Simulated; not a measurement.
**Single-point calculation of Co**

Co (Fd-3m, 6 atoms in the cell), computed with DFT LDA, scalar-relativistic, plane waves, PAW, PAW set soft_1, spin-polarised.

The structure derives from a Materials Project entry. Figures and captions count atoms from 1; the log counts them from 0 in places.

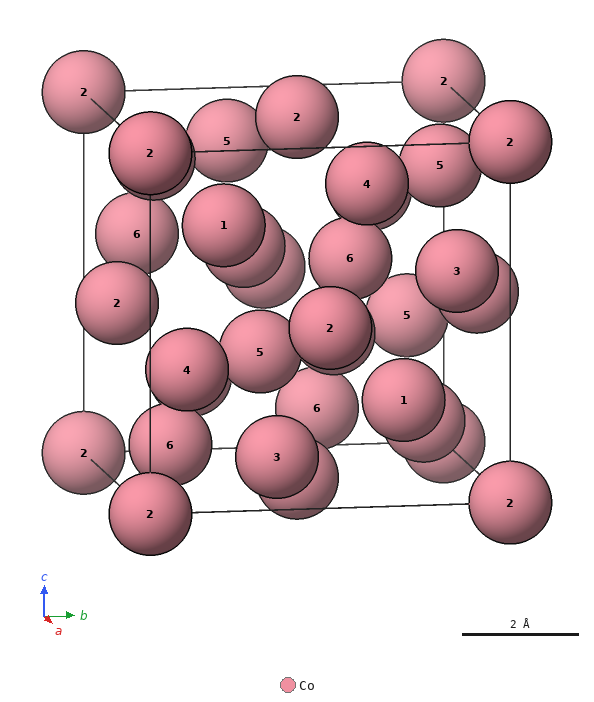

**Figure 1.** The input geometry (spheres-only view of the cell 4 times as large as that of the calculation, set on its symmetry axes, seen slightly off an axis; atoms are numbered from 1 in the order of the input).

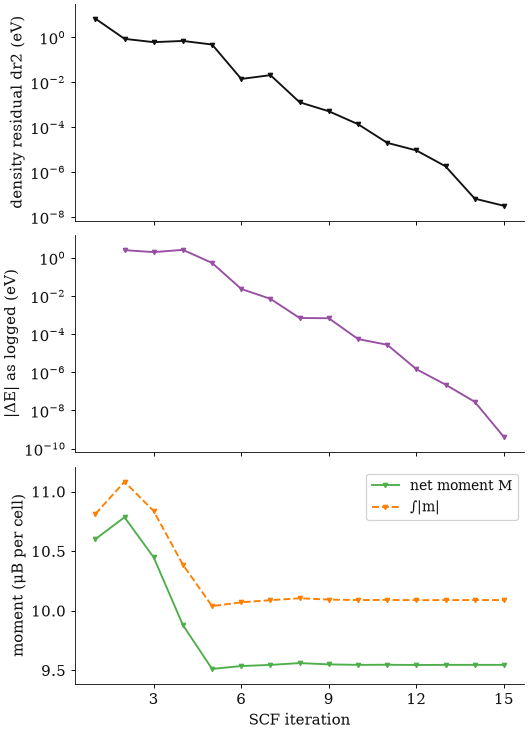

**Figure 2.** Convergence of the self-consistent field: density residual dr2, size of the energy change and magnetic moment against the SCF iteration. The residual falls almost steadily, with no more than small rises. The net moment goes from 10.6 to 9.5 μB per cell.

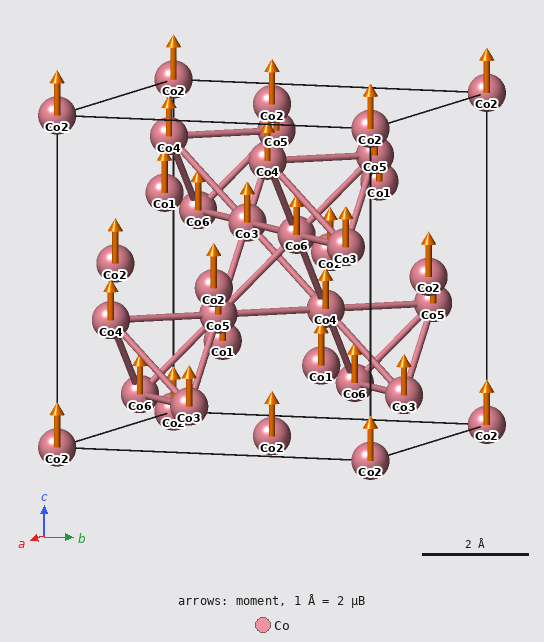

**Figure 3.** Magnetic moments of the sites as orange arrows (ball-and-stick view of the cell 4 times as large as that of the calculation, set on its symmetry axes, seen slightly off an axis; atoms are numbered from 1 in the order of the input); small moments hardly show. The run is collinear, so the axis drawn is arbitrary. Site moments: Co1, Co2 (1.73 μB); Co3, Co4, Co5, Co6 (1.57 μB). They are counted near the atoms and needn't add up to the moment of the cell.

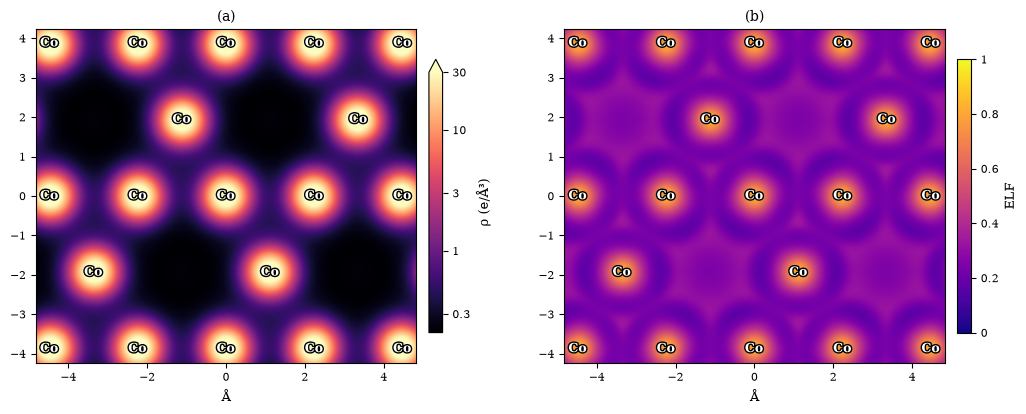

**Figure 4.** (a) valence electron density; (b) ELF on the (111) plane of the conventional cell. Co–Co (2.24 Å): ρ at the midpoint is about 0.53 e/Å³; the ELF is about 0.25 at the midpoint; no localised pair between them. Away from the nuclei the density in this plane falls to 0.21 e/Å³ at its lowest. The strong features right at Co lie inside the PAW spheres (semicore, d or f shells) and say nothing about bonding. The fields are those of the smooth PAW valence density.

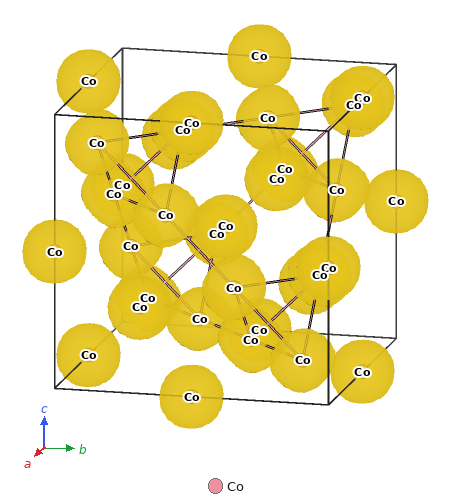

**Figure 5.** Isosurfaces of the spin density (up minus down) at +0.2 (yellow) and −0.2 e/Å³ (cyan), seen slightly off an axis. Sticks mark near contacts. The outline is the cell set on symmetry axes. The cell of the calculation (6 atoms) carries 9.5 μB net. Only one sign reaches the isovalue.

The input and output of the run follow.

## Input file
```yaml
crystal:
  lattice:
    - [0.0, 3.1658559288, 3.1658559288]
    - [3.1658559288, 0.0, 3.1658559288]
    - [3.1658559288, 3.1658559288, 0.0]
  atoms:
    - { symbol: Co, position: [0.25, 0.25, 0.25], spin: 1.91 }
    - { symbol: Co, position: [0.0, 0.0, 0.0], spin: 1.91 }
    - { symbol: Co, position: [0.625, 0.625, 0.125], spin: 1.8 }
    - { symbol: Co, position: [0.625, 0.125, 0.625], spin: 1.8 }
    - { symbol: Co, position: [0.125, 0.625, 0.625], spin: 1.8 }
    - { symbol: Co, position: [0.625, 0.625, 0.625], spin: 1.8 }
basis:
  ecutwfc: 520.0
kpoints:
  mp_grid: { grid: [12, 12, 12] }
hamiltonian:
  xc: lda
  pseudopotentials: { kind: paw, paw: { folder: soft_1 } }
scf:
  occupations: { method: gaussian, width: 0.15 }
output:
  forces: true
  stress: true
  eigenvalues: true
  populations: true
  write_density: true
  write_potential: true
  elf: true
  volumetric_format: npy
magnetization:
  spin_polarized: true
```

Launch command:
```bash
dft run input.yaml --threads 4 --pin off --max-ram 8192MiB --backend cpu --events-out ev --progress --plain --runs-dir out
```

## What the program printed
```
Warning: [file] the record states the generating functional pbe (its physics header spells it `PBE`), which answers neither for hamiltonian.xc's functional nor for the lda family's — results may be inconsistent (PPs are generated against a specific XC)
Engine: dft, aarch64-unknown-linux-gnu
Pseudopotentials: kind: paw
Pseudopotential: Co, paw, valence charge 17, recommended cutoff 420 eV (normal), [file]
Functional definition: SPW92
  exchange = slater_x
  correlation = pw_c
Crystal: 6 atoms, lattice volume = 63.460 Å³
Basis set: ecut = 520 eV, 1687 PW (Γ)
Bands: 68, of which v1, the nominal top of the filled ones, is band 51 counted from 1 (50 counted from 0)
Symmetry: 48 space group operations
Space group: Fd-3m (ITA 227), of the structure as read, at distance tolerance 4.0e-5 Å
Magnetic group: BNS 227.128 (UNI 1630), of the structure as read, at distance tolerance 4.0e-5 Å
k-points: 72 of 1728
Non-local potential: Co, projectors of the file, l = 0: 3, l = 1: 2, l = 2: 3, l = 3: 1
PAW form: soft (Blöchl's): semilocal exchange-correlation on the pseudo side does not see the compensation charge
PAW frozen core: Co, regenerated for the run's functional, and the local potential with it (the file was generated under x = pbe(κ = 0.804, μ = 0.2195149727645171), c = pbe(β = 0.06672455060314922))
PAW one-centre angular grid: Co, 590 points (default); XC on 64 Gauss nodes
Initial density: superposition of atomic densities (chi_scale 0.1, normalization cell)
Starting moments: Σ|m| = 11.02 μB on 6 of 6 sites
Initial wavefunctions: pseudopotential atomic-orbital guess
Functional: x = slater, c = lda
SCF iter   1: F=—  HF=-30372.578790 eV  |F-HF|=—  |Δ(HF+E_count)|=         —  Δρ=9.37e-2 (↑3.94e-2 ↓9.37e-2)  dr2=6.78e0  dr2_m=6.52e-1  M=10.601 μB ∫|m|=10.812 μB  β_m=0.30  ethr=3.10e-3  ⟨swp⟩=5.0  Hψ=32156  notcnv=0  defer=69
Mixer restart at iter 1: flushing history
preconditioner: auto → Kerker (q_TF=auto, 2.953 Å⁻¹)  [metal: Δε(μ)=0.011 eV  Ē_g=8.648 eV  σ=0.150 eV  W_gap=0.04  n_scr=26 (ndim 8)  ℏωp=34.3 eV  f_vac=0.000  D(μ)=7.11/eV (n_scr^D=112)]
spin=Collinear: Kerker preconditioning applied to the charge; magnetization (m = ρ↑ − ρ↓) channel mixes plain (no charge-response kernel on spin).
SCF iter   2: F=—  HF=-30370.064413 eV  |F-HF|=—  |Δ(HF+E_count)|=    2.51e0  Δρ=3.98e-2 (↑3.07e-2 ↓3.98e-2)  dr2=8.52e-1  dr2_m=5.72e-1  M=10.785 μB ∫|m|=11.083 μB  β_m=0.35  ethr=3.10e-3  ⟨swp⟩=2.9  Hψ=17208  notcnv=0  defer=945
SCF iter   3: F=—  HF=-30372.041214 eV  |F-HF|=—  |Δ(HF+E_count)|=    1.98e0  Δρ=2.76e-2 (↑2.76e-2 ↓1.52e-2)  dr2=6.05e-1  dr2_m=1.34e-1  M=10.448 μB ∫|m|=10.837 μB  β_m=0.57  ethr=8.35e-4  ⟨swp⟩=2.0  Hψ=11281  notcnv=0  defer=946
SCF iter   4: F=—  HF=-30374.638061 eV  |F-HF|=—  |Δ(HF+E_count)|=    2.60e0  Δρ=2.19e-2 (↑1.57e-2 ↓2.19e-2)  dr2=6.87e-1  dr2_m=1.51e-2  M=9.880 μB ∫|m|=10.387 μB  β_m=0.71  ethr=5.93e-4  ⟨swp⟩=2.4  Hψ=15714  notcnv=0  defer=981
SCF iter   5: F=—  HF=-30375.174882 eV  |F-HF|=—  |Δ(HF+E_count)|=   5.37e-1  Δρ=2.41e-2 (↑1.15e-2 ↓2.41e-2)  dr2=4.75e-1  dr2_m=2.67e-2  M=9.512 μB ∫|m|=10.039 μB  β_m=0.54  ethr=5.93e-4  ⟨swp⟩=2.4  Hψ=15931  notcnv=0  defer=990
SCF iter   6: F=—  HF=-30375.151560 eV  |F-HF|=—  |Δ(HF+E_count)|=   2.33e-2  Δρ=5.60e-3 (↑2.88e-3 ↓5.60e-3)  dr2=1.39e-2  dr2_m=7.49e-3  M=9.536 μB ∫|m|=10.071 μB  β_m=0.77  ethr=4.65e-4  ⟨swp⟩=2.1  Hψ=14249  notcnv=0  defer=1038
SCF iter   7: F=—  HF=-30375.158609 eV  |F-HF|=—  |Δ(HF+E_count)|=   7.05e-3  Δρ=5.69e-3 (↑1.29e-3 ↓5.69e-3)  dr2=2.05e-2  dr2_m=3.61e-3  M=9.546 μB ∫|m|=10.089 μB  β_m=0.89  ethr=1.36e-5  ⟨swp⟩=2.0  Hψ=15158  notcnv=0  defer=1038
SCF iter   8: F=—  HF=-30375.157908 eV  |F-HF|=—  |Δ(HF+E_count)|=   7.01e-4  Δρ=1.57e-3 (↑5.82e-4 ↓1.57e-3)  dr2=1.27e-3  dr2_m=2.40e-4  M=9.561 μB ∫|m|=10.105 μB  β_m=0.93  ethr=1.36e-5  ⟨swp⟩=2.1  Hψ=13491  notcnv=0  defer=1041
SCF iter   9: F=—  HF=-30375.158588 eV  |F-HF|=—  |Δ(HF+E_count)|=   6.80e-4  Δρ=8.01e-4 (↑2.73e-4 ↓8.01e-4)  dr2=5.04e-4  dr2_m=5.24e-5  M=9.550 μB ∫|m|=10.094 μB  β_m=0.96  ethr=1.25e-6  ⟨swp⟩=2.0  Hψ=13373  notcnv=0  defer=1039
SCF iter  10: F=—  HF=-30375.158643 eV  |F-HF|=—  |Δ(HF+E_count)|=   5.52e-5  Δρ=3.50e-4 (↑2.94e-4 ↓3.50e-4)  dr2=1.34e-4  dr2_m=1.03e-5  M=9.546 μB ∫|m|=10.090 μB  β_m=0.87  ethr=4.94e-7  ⟨swp⟩=2.1  Hψ=13175  notcnv=0  defer=1038
SCF iter  11: F=—  HF=-30375.158615 eV  |F-HF|=—  |Δ(HF+E_count)|=   2.78e-5  Δρ=1.52e-4 (↑4.84e-5 ↓1.52e-4)  dr2=1.98e-5  dr2_m=1.87e-6  M=9.547 μB ∫|m|=10.091 μB  β_m=0.89  ethr=1.31e-7  ⟨swp⟩=2.0  Hψ=13648  notcnv=0  defer=1038
SCF iter  12: F=—  HF=-30375.158614 eV  |F-HF|=—  |Δ(HF+E_count)|=   1.46e-6  Δρ=9.31e-5 (↑4.63e-5 ↓9.31e-5)  dr2=9.07e-6  dr2_m=5.82e-7  M=9.545 μB ∫|m|=10.089 μB  β_m=0.89  ethr=1.95e-8  ⟨swp⟩=2.0  Hψ=14065  notcnv=0  defer=1038
SCF iter  13: F=—  HF=-30375.158614 eV  |F-HF|=—  |Δ(HF+E_count)|=   2.26e-7  Δρ=4.35e-5 (↑1.68e-5 ↓4.35e-5)  dr2=1.77e-6  dr2_m=1.52e-7  M=9.546 μB ∫|m|=10.090 μB  β_m=0.72  ethr=8.90e-9  ⟨swp⟩=1.0  Hψ=9794  notcnv=0  defer=1038
SCF iter  14: F=—  HF=-30375.158614 eV  |F-HF|=—  |Δ(HF+E_count)|=   2.84e-8  Δρ=7.74e-6 (↑2.90e-6 ↓7.74e-6)  dr2=6.43e-8  dr2_m=3.95e-9  M=9.546 μB ∫|m|=10.090 μB  β_m=0.57  ethr=1.74e-9  ⟨swp⟩=1.7  Hψ=11733  notcnv=0  defer=1038
SCF iter  15: F=-30375.158614 eV  HF=-30375.158614 eV  |F-HF|=2.88e-8  |Δ(HF+E_count)|=  4.07e-10  Δρ=5.58e-6 (↑1.55e-6 ↓5.58e-6)  dr2=3.09e-8  dr2_m=2.68e-9  M=9.546 μB ∫|m|=10.090 μB  ethr=6.30e-11  ⟨swp⟩=11.0  Hψ=68830  notcnv=0
SCF 1 converged in 15 iterations: F = -30375.158614 eV  dr2 = 3.09e-8
  greatest PAW one-centre occupation: 1.003 electrons in one spin orbital (limit 2), on the Co atom at site 4 (counted from 0), in its partial waves of l = 1
SCF converged after 15 iterations
Magnetization: 9.5459 μB (55.7730 up, 46.2270 down)
Absolute magnetization: 10.0978 μB (∫|ρ↑−ρ↓|, with the PAW one-centre terms)
Spin contamination: 0.0976 ħ² per cell (⟨S²⟩ above its minimum at these occupations)
Per-site moments (μB) at R_I (Å): [(1.7295075394347441, 1.082807988915644), (1.7295075394347448, 1.082807988915644), (1.5747779741954884, 0.9234217556495727), (1.5747779741954853, 0.9234217556495727), (1.5747779741954877, 0.9234217556495727), (1.5747779741954873, 0.9234217556495727)]
Free energy (F): -30375.158614 eV
Harris-Foulkes:  -30375.158614 eV  (|F-HF|=2.88e-8)
Internal energy: -30375.061170 eV  (E = F + TS)
E sigma→0 (E₀):  -30375.109892 eV
Entropy (-TS):   -0.097444 eV (-16.241 meV/atom)
Fermi energy:    19.124609 eV
--- Per-component energies (eV) ---
  E_band       = -1430.725860
  E_kinetic    = 1760.216099
  E_local      = -16060.208206  (includes V_loc(G=0)·N_el)
  E_nonlocal   = 2634.504548
  E_hartree    = 7139.177761
  E_xc         = -554.024184
  E_vxc        = -716.000544  (∫ρ·V_xc dr)
  E_paw        = -9048.360683  (= ΣΔE_a)
  E_vpaw       = -3327.590712  (= ΣTr[D̂ρ^β])
  E_aug_tail   = -0.000485  (compensation charges beyond the density's cutoff)
  E_ewald      = -16248.875526
  E_core_change = 2.509508  (= ΣΔE_core)
  E_smearing   = -0.097444  (= −TS)
  E_closure    = 0.000000  (closes the sum)
  Σ components = -30375.158614   (vs F -30375.158614, Δ=0.00e0)
--- Forces (eV/Å), atoms counted from 1 ---
  atom   1  Co    -0.00000000    -0.00000000     0.00000000
  atom   2  Co    -0.00000000     0.00000000    -0.00000000
  atom   3  Co     0.00000000    -0.00000000    -0.00000000
  atom   4  Co     0.00000000    -0.00000000    -0.00000000
  atom   5  Co     0.00000000     0.00000000     0.00000000
  atom   6  Co     0.00000000    -0.00000000    -0.00000000
  max |Σ_I F_I| component: 8.67e-19 eV/Å
--- Stress (GPa, compression-positive) ---
       -0.658855      -0.000000      -0.000000
        0.000000      -0.658855      -0.000000
        0.000000       0.000000      -0.658855
  P = ⅓ Tr σ = -0.6589 GPa (-6.589 kbar)
--- Band table (eV; the first three rows and the last of 144) ---
  k-point 0 ↑: bands = ["-76.4898", "-76.3494", "-76.3494", "-76.3494", "-76.1977", "-76.1891", "-40.6647", "-40.2779", "-40.2779", "-40.2779", "-40.1463", "-40.1463", "-39.8779", "-39.8779", "-39.8779", "-39.8746", "-39.8746", "-39.8746", "-39.8643", "-39.8643", "-39.8643", "-39.7933", "-39.7933", "-39.7933", "9.5885", "12.4564", "13.7410", "13.7410", "13.7410", "14.4604", "14.4604", "14.4604", "14.9234", "14.9234", "15.8170", "15.8170", "16.3431", "16.3431", "16.3431", "16.5879", "16.5879", "16.5879", "16.8649", "16.8649", "17.4763", "17.4763", "17.4763", "18.0086", "18.0086", "18.0086", "18.2335", "18.2335", "19.1988", "19.1988", "19.1988", "20.3313", "22.0179", "22.0179", "22.0179", "25.9071", "25.9071", "25.9071", "26.6650", "26.8329", "26.8329", "27.6104", "29.7376", "29.7376"]
  k-point 1 ↑: bands = ["-76.4880", "-76.3512", "-76.3494", "-76.3494", "-76.1976", "-76.1893", "-40.6561", "-40.2755", "-40.2740", "-40.2740", "-40.1451", "-40.1451", "-39.8825", "-39.8825", "-39.8779", "-39.8770", "-39.8744", "-39.8744", "-39.8654", "-39.8636", "-39.8636", "-39.8013", "-39.7948", "-39.7948", "9.6735", "12.4983", "13.7508", "13.7664", "13.7664", "14.4125", "14.4869", "14.4869", "14.9435", "14.9435", "15.8248", "15.8248", "16.2970", "16.3053", "16.3053", "16.5895", "16.5895", "16.5918", "16.8614", "16.8614", "17.4729", "17.4884", "17.4884", "17.8948", "18.0152", "18.0152", "18.1981", "18.1981", "19.0986", "19.0986", "19.1988", "20.3129", "21.5737", "22.0699", "22.0699", "25.6313", "25.6313", "26.0976", "26.9584", "27.0254", "27.0254", "27.6922", "30.0829", "30.0829"]
  k-point 2 ↑: bands = ["-76.4828", "-76.3564", "-76.3495", "-76.3495", "-76.1974", "-76.1896", "-40.6318", "-40.2676", "-40.2632", "-40.2632", "-40.1406", "-40.1406", "-39.8981", "-39.8981", "-39.8926", "-39.8779", "-39.8736", "-39.8736", "-39.8643", "-39.8603", "-39.8603", "-39.8207", "-39.7990", "-39.7990", "9.9252", "12.6135", "13.7762", "13.8377", "13.8377", "14.2859", "14.5639", "14.5639", "15.0025", "15.0025", "15.8357", "15.8357", "16.1496", "16.2104", "16.2104", "16.5968", "16.5968", "16.6133", "16.8442", "16.8442", "17.4636", "17.5280", "17.5280", "17.5700", "18.0211", "18.0211", "18.1075", "18.1075", "18.8520", "18.8520", "19.1988", "19.9673", "21.0495", "22.1384", "22.1384", "25.1949", "25.1949", "26.0301", "27.3800", "27.3957", "27.3957", "28.7761", "30.9707", "30.9707"]
  k-point 71 ↓: bands = ["-74.5470", "-74.5470", "-74.4737", "-74.4737", "-74.1747", "-74.1747", "-38.6181", "-38.6181", "-38.3453", "-38.3453", "-38.2577", "-38.2577", "-38.2255", "-38.2255", "-38.0897", "-38.0897", "-38.0851", "-38.0851", "-37.9161", "-37.9161", "-37.8963", "-37.8963", "-37.8808", "-37.8808", "13.7394", "13.7394", "14.1059", "14.1059", "15.8355", "15.8355", "15.8522", "15.8522", "16.2246", "16.2246", "16.5476", "16.5476", "17.0274", "17.0274", "17.2862", "17.2862", "17.5184", "17.5184", "18.4617", "18.4617", "18.9399", "18.9399", "19.0119", "19.0119", "19.4196", "19.4196", "19.6951", "19.6951", "19.7491", "19.7491", "20.1632", "20.1632", "20.3810", "20.3810", "24.9734", "24.9734", "27.4109", "27.4109", "32.5587", "32.5587", "32.5756", "32.5756", "33.0861", "33.0861"]
--- Löwdin populations: 6 sites ---
  site symbol       q [e]    m [muB]
     0     Co     16.7219     1.7267
     1     Co     16.7219     1.7267
     2     Co     16.8355     1.5912
     3     Co     16.8355     1.5912
     4     Co     16.8355     1.5912
     5     Co     16.8355     1.5912
  spilling = 0.011907 (of n_electrons = 102.000000)
```

## File populations.tsv
```
# site	symbol	l	j	q_up	q_dn
# orbitals = lowdin
# n_electrons = 102.000000
# spilling = 0.011907
0	Co	0_3S	-	0.999355	0.999429
0	Co	0_4S	-	0.442117	0.458477
0	Co	1_3P	-	2.999169	2.998958
0	Co	2_3D	-	4.783649	3.040713
1	Co	0_3S	-	0.999355	0.999429
1	Co	0_4S	-	0.442117	0.458477
1	Co	1_3P	-	2.999169	2.998958
1	Co	2_3D	-	4.783649	3.040713
2	Co	0_3S	-	0.998515	0.998637
2	Co	0_4S	-	0.481406	0.502429
2	Co	1_3P	-	2.997907	2.997524
2	Co	2_3D	-	4.735485	3.123547
3	Co	0_3S	-	0.998515	0.998637
3	Co	0_4S	-	0.481406	0.502429
3	Co	1_3P	-	2.997907	2.997524
3	Co	2_3D	-	4.735485	3.123547
4	Co	0_3S	-	0.998515	0.998637
4	Co	0_4S	-	0.481406	0.502429
4	Co	1_3P	-	2.997907	2.997524
4	Co	2_3D	-	4.735485	3.123547
5	Co	0_3S	-	0.998515	0.998637
5	Co	0_4S	-	0.481406	0.502429
5	Co	1_3P	-	2.997907	2.997524
5	Co	2_3D	-	4.735485	3.123547
```

## Results in brief

```tsv
quantity	value
outcome	converged
space group (tolerance 0.01 Å)	Fd-3m (227)
electrons treated	102
free energy	−30375.1586 eV
Fermi energy	19.125 eV
gap on the k-point mesh	none (metallic)
net moment of the cell	9.55 μB
integrated absolute moment	10.10 μB
pressure	−0.66 GPa
largest force (length of the vector)	under 0.001 eV/Å
hardware	4 threads of Arm Neoverse N1, 98 GiB of memory available, shared host
wall time	56 s (CPU time 3.5 min)
peak memory	0.88 GiB
```

## Remarks

The electronic state found may not be the lowest one. Warnings of the run: the PAW datasets were made with another functional.
